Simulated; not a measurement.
**Hf7TiO16: geometry relaxation (part 1 of 3)**

- system: Hf7TiO16 (defect cell, 24 atoms in the cell)
- method: DFT PBE, scalar-relativistic, plane waves, PAW, spin-polarised

The structure derives from a Materials Project entry. It belongs to a series of runs on one base structure; here: Ti on a Hf site (a), charge +0, atoms relaxed at the host's cell.

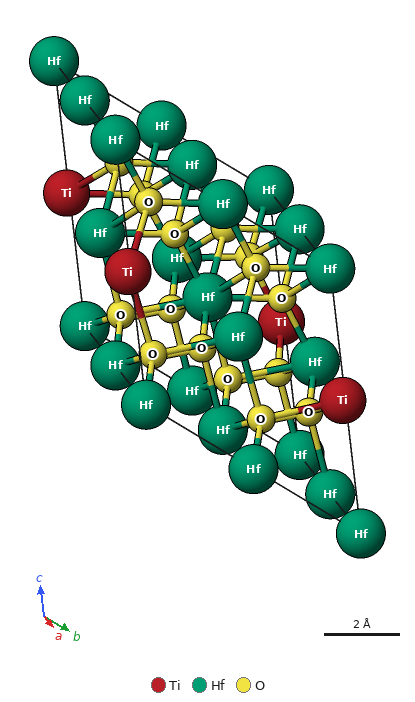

The input geometry (ball-and-stick view of the cell of the calculation, seen slightly off an axis). An atom can appear more than once, as a periodic image.

### The input
```yaml
crystal:
  lattice:
    - [-7.2086095853, 0.0, 0.0]
    - [0.0, 7.2086095853, 0.0]
    - [3.6043047926, -3.6043047926, -5.263967099]
  atoms:
    - { symbol: Ti, position: [0.9967105661, 0.9872527196, 0.4951671309], spin: 2.0 }
    - { symbol: Hf, position: [1.0, 0.5, 0.5] }
    - { symbol: Hf, position: [0.5, 1.0, 0.5] }
    - { symbol: Hf, position: [0.5, 0.5, 0.5] }
    - { symbol: Hf, position: [0.5, 1.0, 1.0] }
    - { symbol: Hf, position: [0.5, 0.5, 1.0] }
    - { symbol: Hf, position: [1.0, 1.0, 1.0] }
    - { symbol: Hf, position: [1.0, 0.5, 1.0] }
    - { symbol: O, position: [0.6470396277, 0.901549791, 0.3057764742] }
    - { symbol: O, position: [0.6533739432, 0.4033739432, 0.3067478865] }
    - { symbol: O, position: [0.1474225408, 0.9014559882, 0.3068598512] }
    - { symbol: O, position: [0.1533739432, 0.4033739432, 0.3067478865] }
    - { symbol: O, position: [0.8526827002, 0.6062371078, 0.197593387] }
    - { symbol: O, position: [0.8559150522, 0.1011322334, 0.1964569898] }
    - { symbol: O, position: [0.3466260568, 0.5966260568, 0.1932521135] }
    - { symbol: O, position: [0.3466260568, 0.0966260568, 0.1932521135] }
    - { symbol: O, position: [0.0925570847, 0.3422866665, 0.689090392] }
    - { symbol: O, position: [0.0921926349, 0.8379681794, 0.6968399569] }
    - { symbol: O, position: [0.5966260568, 0.3466260568, 0.6932521135] }
    - { symbol: O, position: [0.5966260568, 0.8466260568, 0.6932521135] }
    - { symbol: O, position: [0.905705125, 0.1553883133, 0.8135236575] }
    - { symbol: O, position: [0.9033739432, 0.6533739432, 0.8067478865] }
    - { symbol: O, position: [0.4102077832, 0.1585910624, 0.8177111954] }
    - { symbol: O, position: [0.4033739432, 0.6533739432, 0.8067478865] }
  host:
    lattice:
      - [3.6043047926, 0.0, 0.0]
      - [0.0, 3.6043047926, 0.0]
      - [0.0, 0.0, 5.263967099]
    atoms:
      - { symbol: Hf, position: [0.5, 0.5, 0.5] }
      - { symbol: Hf, position: [0.0, 0.0, 0.0] }
      - { symbol: O, position: [0.0, 0.5, 0.6932521135] }
      - { symbol: O, position: [0.5, 0.0, 0.8067478865] }
      - { symbol: O, position: [0.5, 0.0, 0.3067478865] }
      - { symbol: O, position: [0.0, 0.5, 0.1932521135] }
basis:
  ecutwfc: 420
  xc_grid: 2
kpoints:
  mp_grid: { grid: [2, 2, 2], shift: [0.0, 0.0, 0.0] }
hamiltonian:
  xc: pbe
scf:
  occupations: { method: gaussian, width: 0.01 }
output:
  forces: true
  stress: false
  eigenvalues: true
  populations: true
  charged_corrections: { defect_position: [1.0, 1.0, 0.5] }
magnetization:
  spin_polarized: true
relax:
  adjacent_minimum: "off"
  f_tol: 0.025
  max_steps: 45
```

Hardware: 4 threads of Arm Neoverse V1, 24 GiB of memory available, shared host.

Command:
```bash
dft run input.yaml --threads 4 --pin off --max-ram 10240MiB --backend cpu --events-out ev --progress --plain --runs-dir out
```

### What the program printed
```
Engine: dft, aarch64-unknown-linux-gnu
Pseudopotentials: kind: paw
Pseudopotential: Ti, paw, valence charge 12, recommended cutoff 420 eV (normal), Ti.paw
Pseudopotential: Hf, paw, valence charge 26, recommended cutoff 420 eV (normal), Hf.paw
Pseudopotential: O, paw, valence charge 6, recommended cutoff 420 eV (normal), O.paw
Functional definition: PBE
  parameter kappa = 0.804
  parameter beta = 0.06672455060314922
  exchange = pbe_x(kappa = kappa, mu = beta*pi^2/3)
  correlation = pbe_c(beta = beta)
Crystal: 24 atoms, lattice volume = 273.537 Å³
Basis set: ecut = 420 eV, 5297 PW (Γ), exchange–correlation on 100×100×100 points (8 copies of the dense FFT grid, shifted against one another)
Bands: 176, of which v1, the nominal top of the filled ones, is band 145 counted from 1 (144 counted from 0)
Symmetry: 1 space group operations
Space group: P1 (ITA 1), of the structure as read, at distance tolerance 6.5e-5 Å
Magnetic group: BNS 1.1 (UNI 1), of the structure as read, at distance tolerance 6.5e-5 Å
k-points: 8
Non-local potential: Ti, projectors of the file, l = 0: 3, l = 1: 2, l = 2: 3, l = 3: 1
Non-local potential: Hf, projectors of the file, l = 0: 3, l = 1: 2, l = 2: 2, l = 3: 3
Non-local potential: O, projectors of the file, l = 0: 2, l = 1: 2, l = 2: 1
PAW form: soft (Blöchl's): semilocal exchange-correlation on the pseudo side does not see the compensation charge
PAW one-centre angular grid: Ti, 590 points (default); XC on 64 Gauss nodes
PAW one-centre angular grid: Hf, 590 points (default); XC on 64 Gauss nodes
PAW one-centre angular grid: O, 110 points (default); XC on 64 Gauss nodes
Initial density: superposition of atomic densities (chi_scale 0.1, normalization cell, long waves kept (reshape's long-wave potential 0.11 eV rms))
Starting moments: Σ|m| = 2 μB on 1 of 24 sites
Initial wavefunctions: pseudopotential atomic-orbital guess
Functional: x = pbe(κ = 0.804, μ = 0.2195149727645171), c = pbe(β = 0.06672455060314922)
SCF iter   1: F=—  HF=-121673.148483 eV  |F-HF|=—  |Δ(HF+E_count)|=         —  Δρ=5.45e-2 (↑5.45e-2 ↓4.33e-2)  dr2=2.43e1  dr2_m=1.18e0  M=0.000 μB ∫|m|=0.971 μB  β_m=0.30  ethr=3.10e-3  ⟨swp⟩=5.2  Hψ=8319  notcnv=0  defer=84
Mixer restart at iter 1: flushing history
preconditioner: auto → Resta (q_TF=auto, 2.755 Å⁻¹)  ε∞=5.0  [insulator: Δε(μ)=2.344 eV  Ē_g=18.676 eV  σ=0.010 eV  W_gap=1.00  n_scr=104 (ndim 8)  ℏωp=37.2 eV  f_vac=0.001  D(μ)=0.00/eV (n_scr^D=0)  ε∞_Penn≈5.0]
spin=Collinear: Resta preconditioning applied to the charge; magnetization (m = ρ↑ − ρ↓) channel mixes plain (no charge-response kernel on spin).
SCF iter   2: F=—  HF=-121669.759778 eV  |F-HF|=—  |Δ(HF+E_count)|=    3.39e0  Δρ=3.55e-2 (↑3.55e-2 ↓2.88e-2)  dr2=1.00e1  dr2_m=6.13e-1  M=0.000 μB ∫|m|=0.869 μB  β_m=0.53  ethr=3.10e-3  ⟨swp⟩=3.0  Hψ=5540  notcnv=0  defer=396
SCF iter   3: F=—  HF=-121667.871212 eV  |F-HF|=—  |Δ(HF+E_count)|=    1.89e0  Δρ=1.36e-2 (↑1.15e-2 ↓1.36e-2)  dr2=1.30e0  dr2_m=6.65e-2  M=0.000 μB ∫|m|=0.552 μB  β_m=0.52  ethr=3.10e-3  ⟨swp⟩=3.1  Hψ=3745  notcnv=0  defer=396
SCF iter   4: F=—  HF=-121667.860056 eV  |F-HF|=—  |Δ(HF+E_count)|=   1.12e-2  Δρ=6.20e-3 (↑4.09e-3 ↓6.20e-3)  dr2=2.24e-1  dr2_m=1.88e-2  M=0.000 μB ∫|m|=0.330 μB  β_m=0.76  ethr=4.49e-4  ⟨swp⟩=2.6  Hψ=5669  notcnv=0  defer=416
SCF iter   5: F=—  HF=-121667.995492 eV  |F-HF|=—  |Δ(HF+E_count)|=         —  Δρ=2.37e-3 (↑2.37e-3 ↓1.25e-3)  dr2=2.65e-2  dr2_m=3.62e-3  M=0.000 μB ∫|m|=0.063 μB  β_m=0.76  ethr=7.72e-5  ⟨swp⟩=3.0  Hψ=5296  notcnv=0  defer=416
Mixer restart at iter 5: flushing history
SCF iter   6: F=—  HF=-121668.001989 eV  |F-HF|=—  |Δ(HF+E_count)|=   6.50e-3  Δρ=1.29e-3 (↑9.14e-4 ↓1.29e-3)  dr2=8.39e-3  dr2_m=6.49e-4  M=0.000 μB ∫|m|=0.031 μB  β_m=0.72  ethr=9.13e-6  ⟨swp⟩=3.0  Hψ=5184  notcnv=0  defer=416
SCF iter   7: F=—  HF=-121668.003434 eV  |F-HF|=—  |Δ(HF+E_count)|=   1.44e-3  Δρ=6.10e-4 (↑6.10e-4 ↓4.34e-4)  dr2=2.77e-3  dr2_m=2.31e-4  M=0.000 μB ∫|m|=0.019 μB  β_m=0.80  ethr=2.89e-6  ⟨swp⟩=2.0  Hψ=5216  notcnv=0  defer=416
SCF iter   8: F=—  HF=-121668.005143 eV  |F-HF|=—  |Δ(HF+E_count)|=   1.71e-3  Δρ=4.13e-4 (↑4.13e-4 ↓3.17e-4)  dr2=1.42e-3  dr2_m=4.90e-5  M=0.000 μB ∫|m|=0.008 μB  β_m=0.69  ethr=9.56e-7  ⟨swp⟩=2.0  Hψ=4575  notcnv=0  defer=416
SCF iter   9: F=—  HF=-121668.005408 eV  |F-HF|=—  |Δ(HF+E_count)|=   2.65e-4  Δρ=8.40e-5 (↑7.60e-5 ↓8.40e-5)  dr2=1.11e-4  dr2_m=3.57e-7  M=0.000 μB ∫|m|=0.001 μB  β_m=0.74  ethr=4.91e-7  ⟨swp⟩=2.0  Hψ=4672  notcnv=0  defer=416
SCF iter  10: F=—  HF=-121668.005510 eV  |F-HF|=—  |Δ(HF+E_count)|=   1.03e-4  Δρ=3.48e-5 (↑3.14e-5 ↓3.48e-5)  dr2=1.44e-5  dr2_m=1.76e-7  M=0.000 μB ∫|m|=0.000 μB  β_m=0.86  ethr=3.83e-8  ⟨swp⟩=2.0  Hψ=5079  notcnv=0  defer=416
SCF iter  11: F=—  HF=-121668.005529 eV  |F-HF|=—  |Δ(HF+E_count)|=   1.83e-5  Δρ=1.89e-5 (↑1.89e-5 ↓1.85e-5)  dr2=2.93e-6  dr2_m=1.00e-7  M=0.000 μB ∫|m|=0.001 μB  β_m=0.82  ethr=4.97e-9  ⟨swp⟩=9.1  Hψ=13728  notcnv=0
SCF iter  12: F=-121668.005529 eV  HF=-121668.005529 eV  |F-HF|=6.68e-7  |Δ(HF+E_count)|=   5.07e-7  Δρ=1.16e-5 (↑6.35e-6 ↓1.16e-5)  dr2=8.80e-7  dr2_m=3.67e-8  M=0.000 μB ∫|m|=0.000 μB  ethr=1.01e-9  ⟨swp⟩=4.8  Hψ=9122  notcnv=0
WARN: the starting moments were not kept: the SCF closed with an absolute magnetisation of 3.4e-4 μB, where they sum to 2 μB in size (1 site). That is at most 0.1 of that sum. Measured as dr2_m measures the in/out step, that magnetisation stands 1.3e-8 eV from none, at or under the dr2_threshold of 1.6e-5 eV: it is no larger than a step whose dr2_m would equal this threshold. The system may hold no moment; this SCF shows only that its start led to no more than that. To try another start: raise the starting moments (crystal.atoms[].spin, magnetization.per_species, magnetization.initial_magnetization, or on a non-collinear deck that types none of these the spinor_matrix: blocks that start its atoms; where the total moment is fixed, keep their sum and leave initial_magnetization as it is; typed ones take the place of any that the run laid by itself, positive ones on a crystal's lanthanoids without a Hubbard term where scf.initial_density.shell_occupations: [] is typed) or, if the notice of its spin-set hold's release reads "site moments contracting" or "site moments show no strong build", lengthen the hold (scf.mixing.spin_hold: { on: { confirm: 4 } }). Each may lead to a state that holds a moment. A second SCF, from the converged charge density, with the starting moments and any scf.initial_density.shell_occupations laid on it anew, would have followed, and was not run: the deck does not ask for one (magnetization.retry_lost_moments is false, the default). To let it run, set magnetization.retry_lost_moments: true and run the deck again, where that key's refused combinations let it; where memory then withholds it, that run's warning says so.
SCF 1 converged in 12 iterations: F = -121668.005529 eV  dr2 = 8.80e-7
  greatest PAW one-centre occupation: 0.999 electrons in one spin orbital (limit 2), on the Ti atom at site 0 (counted from 0), in its partial waves of l = 0
relax step   1: F+E_penalty+E_count = -121668.00552861 eV  Δ(F+E_penalty+E_count) = +0.000e0 eV  max|allowed force component| = 2.519e0 eV/Å  Δτ_max = 0.0000 Å  (12 SCF iters, dr2 threshold 1.56e-5 eV, accepted)
Initial density: handed on by an earlier stage of this run
Starting moments: Σ|m| = 2 μB on 1 of 24 sites; this step starts from the density that it was given
Initial wavefunctions: those handed on with the density
iter 1 solved again at ethr=5.11e-5 eV; its pass at ethr=3.10e-3 eV (dr2=1.48e-1 eV) is discarded
SCF iter   1: F=—  HF=-121668.459680 eV  |F-HF|=—  |Δ(HF+E_count)|=         —  Δρ=6.88e-3 (↑6.88e-3 ↓6.33e-3)  dr2=1.47e-1  dr2_m=4.62e-2  M=0.000 μB ∫|m|=0.032 μB  β_m=0.30  ethr=5.11e-5  ⟨swp⟩=2.0  Hψ=8240  notcnv=0  defer=416
preconditioner: auto → Resta (q_TF=auto, 2.755 Å⁻¹)  ε∞=5.4  [insulator: Δε(μ)=2.876 eV  Ē_g=17.715 eV  σ=0.010 eV  W_gap=1.00  n_scr=104 (ndim 8)  ℏωp=37.2 eV  f_vac=0.060  D(μ)=0.00/eV (n_scr^D=0)  ε∞_Penn≈5.4]
spin=Collinear: Resta preconditioning applied to the charge; magnetization (m = ρ↑ − ρ↓) channel mixes plain (no charge-response kernel on spin).
SCF iter   2: F=—  HF=-121668.454448 eV  |F-HF|=—  |Δ(HF+E_count)|=   5.23e-3  Δρ=4.78e-3 (↑4.78e-3 ↓4.47e-3)  dr2=6.01e-2  dr2_m=2.43e-2  M=0.000 μB ∫|m|=0.024 μB  β_m=0.58  ethr=5.05e-5  ⟨swp⟩=2.0  Hψ=2896  notcnv=0  defer=416
SCF iter   3: F=—  HF=-121668.474746 eV  |F-HF|=—  |Δ(HF+E_count)|=   2.03e-2  Δρ=1.10e-3 (↑1.05e-3 ↓1.10e-3)  dr2=8.95e-3  dr2_m=8.75e-4  M=0.000 μB ∫|m|=0.006 μB  β_m=0.62  ethr=2.07e-5  ⟨swp⟩=3.0  Hψ=5144  notcnv=0  defer=416
SCF iter   4: F=—  HF=-121668.481166 eV  |F-HF|=—  |Δ(HF+E_count)|=   6.42e-3  Δρ=4.64e-4 (↑4.62e-4 ↓4.64e-4)  dr2=4.54e-3  dr2_m=4.19e-5  M=0.000 μB ∫|m|=0.002 μB  β_m=0.81  ethr=3.09e-6  ⟨swp⟩=2.9  Hψ=5144  notcnv=0  defer=416
SCF iter   5: F=—  HF=-121668.482946 eV  |F-HF|=—  |Δ(HF+E_count)|=   1.78e-3  Δρ=3.16e-4 (↑3.16e-4 ↓3.15e-4)  dr2=1.50e-3  dr2_m=2.27e-6  M=0.000 μB ∫|m|=0.001 μB  β_m=0.76  ethr=1.56e-6  ⟨swp⟩=2.9  Hψ=5144  notcnv=0  defer=416
SCF iter   6: F=—  HF=-121668.482147 eV  |F-HF|=—  |Δ(HF+E_count)|=   7.99e-4  Δρ=1.41e-4 (↑1.41e-4 ↓1.41e-4)  dr2=1.74e-4  dr2_m=1.63e-8  M=0.000 μB ∫|m|=0.000 μB  β_m=0.70  ethr=5.17e-7  ⟨swp⟩=2.0  Hψ=5200  notcnv=0  defer=416
SCF iter   7: F=—  HF=-121668.482274 eV  |F-HF|=—  |Δ(HF+E_count)|=   1.27e-4  Δρ=7.28e-5 (↑7.28e-5 ↓7.24e-5)  dr2=5.74e-5  dr2_m=4.28e-9  M=0.000 μB ∫|m|=0.000 μB  β_m=0.82  ethr=6.01e-8  ⟨swp⟩=2.0  Hψ=5200  notcnv=0  defer=416
SCF iter   8: F=—  HF=-121668.482389 eV  |F-HF|=—  |Δ(HF+E_count)|=   1.15e-4  Δρ=3.38e-5 (↑3.38e-5 ↓3.38e-5)  dr2=1.62e-5  dr2_m=5.88e-10  M=0.000 μB ∫|m|=0.000 μB  β_m=0.83  ethr=1.98e-8  ⟨swp⟩=2.0  Hψ=5104  notcnv=0  defer=416
SCF iter   9: F=-121668.482405 eV  HF=-121668.482406 eV  |F-HF|=9.63e-7  |Δ(HF+E_count)|=   1.73e-5  Δρ=1.06e-5 (↑1.04e-5 ↓1.06e-5)  dr2=1.72e-6  dr2_m=4.18e-9  M=0.000 μB ∫|m|=0.000 μB  ethr=5.60e-9  ⟨swp⟩=7.9  Hψ=11363  notcnv=0
the starting moments were not kept: the SCF closed with an absolute magnetisation of 2.5e-5 μB, where they sum to 2 μB in size (1 site). That is at most 0.1 of that sum. Measured as dr2_m measures the in/out step, that magnetisation stands 1.0e-10 eV from none, at or under the dr2_threshold of 1.0e-4 eV: it is no larger than a step whose dr2_m would equal this threshold.
SCF 2 converged in 9 iterations: F = -121668.482405 eV  dr2 = 1.72e-6
[... from here on the iterations of each SCF are left out, up to the last one ...]
relax step   2: F+E_penalty+E_count = -121668.48240518 eV  Δ(F+E_penalty+E_count) = -4.769e-1 eV  max|allowed force component| = 9.204e-1 eV/Å  Δτ_max = 0.1472 Å  (9 SCF iters, dr2 threshold 1.00e-4 eV, accepted)
preconditioner: auto → Resta (q_TF=auto, 2.755 Å⁻¹)  ε∞=5.4  [insulator: Δε(μ)=3.261 eV  Ē_g=17.807 eV  σ=0.010 eV  W_gap=1.00  n_scr=104 (ndim 8)  ℏωp=37.2 eV  f_vac=0.058  D(μ)=0.00/eV (n_scr^D=0)  ε∞_Penn≈5.4]
spin=Collinear: Resta preconditioning applied to the charge; magnetization (m = ρ↑ − ρ↓) channel mixes plain (no charge-response kernel on spin).
the starting moments were not kept: the SCF closed with an absolute magnetisation of 3.6e-5 μB, where they sum to 2 μB in size (1 site). That is at most 0.1 of that sum. Measured as dr2_m measures the in/out step, that magnetisation stands 5.8e-10 eV from none, at or under the dr2_threshold of 5.3e-5 eV: it is no larger than a step whose dr2_m would equal this threshold.
SCF 3 converged in 7 iterations: F = -121668.896850 eV  dr2 = 2.47e-5
relax step   3: F+E_penalty+E_count = -121668.89684978 eV  Δ(F+E_penalty+E_count) = -4.144e-1 eV  max|allowed force component| = 2.983e-1 eV/Å  Δτ_max = 0.2000 Å  (7 SCF iters, dr2 threshold 5.29e-5 eV, accepted)
preconditioner: auto → Resta (q_TF=auto, 2.755 Å⁻¹)  ε∞=5.4  [insulator: Δε(μ)=3.265 eV  Ē_g=17.780 eV  σ=0.010 eV  W_gap=1.00  n_scr=104 (ndim 8)  ℏωp=37.2 eV  f_vac=0.058  D(μ)=0.00/eV (n_scr^D=0)  ε∞_Penn≈5.4]
spin=Collinear: Resta preconditioning applied to the charge; magnetization (m = ρ↑ − ρ↓) channel mixes plain (no charge-response kernel on spin).
the starting moments were not kept: the SCF closed with an absolute magnetisation of 2.5e-6 μB, where they sum to 2 μB in size (1 site). That is at most 0.1 of that sum. Measured as dr2_m measures the in/out step, that magnetisation stands 7.8e-13 eV from none, at or under the dr2_threshold of 9.3e-6 eV: it is no larger than a step whose dr2_m would equal this threshold.
SCF 4 converged in 8 iterations: F = -121668.941736 eV  dr2 = 9.99e-7
relax step   4: F+E_penalty+E_count = -121668.94173644 eV  Δ(F+E_penalty+E_count) = -4.489e-2 eV  max|allowed force component| = 2.796e-2 eV/Å  Δτ_max = 0.0679 Å  (8 SCF iters, dr2 threshold 9.34e-6 eV, accepted)
```

The PBE relaxation behind this (24 atoms in its input) took 2 min (wall time) on 4 threads of Arm Neoverse V1. The machine was shared, and the program was a development build.
